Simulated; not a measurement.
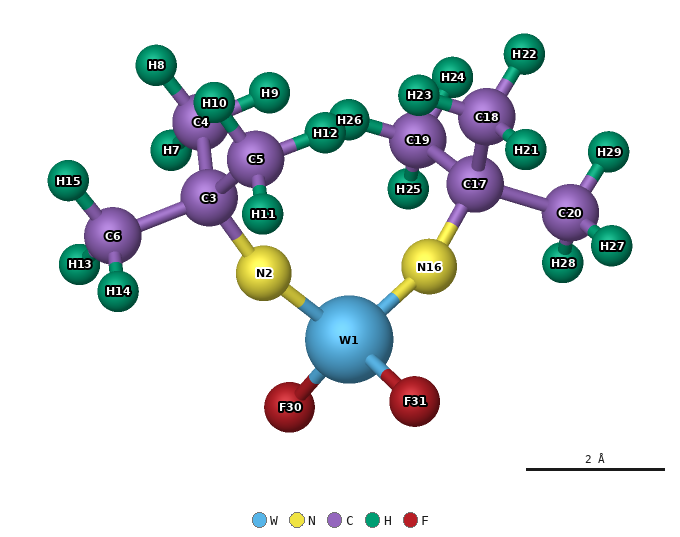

Fig. 1: The structure (ball-and-stick view, seen at a tilt; atoms are numbered from 1 in the order of the input). Sticks mark near contacts. Bond lengths as drawn: C–C 1.54 Å, C–H 1.11 Å, C–N 1.45 Å, F–W 1.90 Å and N–W 1.76 Å.

C8H18F2N2W: single-point calculation

System: C8H18F2N2W (W(NtBu)2F2).
Method: RHF-MP2, frozen core/def2-SVP.

The geometry comes from this level: PBE-D4/def2-SVP.

**What the program printed**
```
Functional definition: HF
  name "HF"
  cite "Fock, Z. Phys. 61, 126 (1930) doi:10.1007/BF01340294"
  parent pbe
  exchange = exact_x
  correlation = 0
these checks for a lower state are left out or cut short: starts
2965 factors; integrals over basis functions are off by at most 1.3e-3 eV
mean field evaluation 1: about -18697.4772 eV, gradient 4.3e1 eV
mean field evaluation 2: about -18699.7871 eV, gradient 2.4e0 eV
mean field evaluation 4: about -18700.3894 eV, gradient 1.5e0 eV
mean field evaluation 8: about -18700.3947 eV, gradient 2.4e-4 eV
mean field -18700.39467158 eV, -687.2268285977 hartree, gradient 3.3e-6 eV, S^2 0.000000; 0 other end points of the search recorded, 0 dependent functions left out
12 core orbitals not correlated: weight in the atoms' cores, before any rotation towards them, 1.000 or more for the frozen orbitals, at most 0.000 for the correlated occupied ones
reference -18700.39467158 eV, -687.2268285977 hartree; 44, 44 occupied and 234, 234 virtual orbitals, 2965 factors
second order -62.02345292 eV of doubles, -0.00000000 eV of singles
Total energy: -18762.41812450 eV, -689.5061484517 hartree
Checks for a lower state left out: starts
```

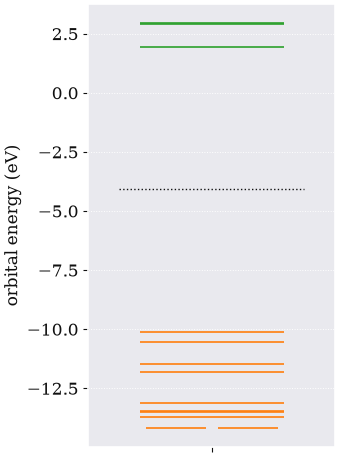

Fig. 2: Orbital energies near the frontier; the dotted line parts filled from empty levels, and levels within 0.02 eV of each other stand side by side. Highest filled −10.10 eV, lowest empty 1.93 eV, 12.03 eV apart.

The run was set up as follows.

**Input file**
```yaml
crystal:
  periodic: [false, false, false]
  atoms:
    - {symbol: W, position_ang: [-1.765330, 0.090266, -1.265296]}
    - {symbol: N, position_ang: [-1.759422, 0.054699, 0.496167]}
    - {symbol: C, position_ang: [-1.347810, 0.006075, 1.881600]}
    - {symbol: C, position_ang: [-0.112305, 0.902344, 2.095868]}
    - {symbol: C, position_ang: [-1.024080, -1.455834, 2.251460]}
    - {symbol: C, position_ang: [-2.525365, 0.524629, 2.734654]}
    - {symbol: H, position_ang: [-0.324782, 1.942545, 1.778257]}
    - {symbol: H, position_ang: [0.179269, 0.914945, 3.165704]}
    - {symbol: H, position_ang: [0.749707, 0.529315, 1.508897]}
    - {symbol: H, position_ang: [-0.734180, -1.533120, 3.319022]}
    - {symbol: H, position_ang: [-1.905969, -2.104180, 2.080227]}
    - {symbol: H, position_ang: [-0.188502, -1.839877, 1.633065]}
    - {symbol: H, position_ang: [-2.772888, 1.569796, 2.462293]}
    - {symbol: H, position_ang: [-3.426203, -0.098431, 2.568616]}
    - {symbol: H, position_ang: [-2.267868, 0.493075, 3.812854]}
    - {symbol: N, position_ang: [-0.109588, 0.056027, -1.871201]}
    - {symbol: C, position_ang: [1.336601, -0.001009, -1.899456]}
    - {symbol: C, position_ang: [1.827412, -1.133838, -0.976129]}
    - {symbol: C, position_ang: [1.901775, 1.358576, -1.440758]}
    - {symbol: C, position_ang: [1.761114, -0.286797, -3.355868]}
    - {symbol: H, position_ang: [1.390325, -2.104391, -1.285011]}
    - {symbol: H, position_ang: [2.932528, -1.219309, -1.015200]}
    - {symbol: H, position_ang: [1.532114, -0.940660, 0.074155]}
    - {symbol: H, position_ang: [3.010149, 1.354792, -1.482609]}
    - {symbol: H, position_ang: [1.529986, 2.173494, -2.092809]}
    - {symbol: H, position_ang: [1.591259, 1.580573, -0.400937]}
    - {symbol: H, position_ang: [1.343425, -1.254112, -3.699673]}
    - {symbol: H, position_ang: [1.389337, 0.509591, -4.030274]}
    - {symbol: H, position_ang: [2.866524, -0.331093, -3.437734]}
    - {symbol: F, position_ang: [-2.495155, 1.769567, -1.773054]}
    - {symbol: F, position_ang: [-2.582079, -1.527647, -1.836848]}
basis:
  gaussian: {orbitals: def2-SVP, initial_orbitals: start.molden}
correlation: {method: mp2}
scf: {omitted_lower_state_checks: [starts]}
output: {orbitals: {seedname: orbitals}}
```

Launch command:
```bash
dft run in.yaml --threads 4 --pin off --events-out ev --progress --plain --max-ram 6963MiB
```

**Key numbers**

```json
{"quantity": "outcome", "value": "converged"}
{"quantity": "total energy", "value": "−18762.4181 eV"}
{"quantity": "mean-field energy", "value": "−18700.3947 eV"}
{"quantity": "SCF solution under orbital rotations", "value": "stable"}
{"quantity": "HOMO", "value": "−10.10 eV"}
{"quantity": "LUMO", "value": "1.93 eV"}
{"quantity": "hardware", "value": "4 threads of Arm Neoverse V1, 23 GiB of memory available, shared host"}
{"quantity": "wall time", "value": "18 s (CPU time 68 s)"}
{"quantity": "peak memory", "value": "1.2 GiB"}
```
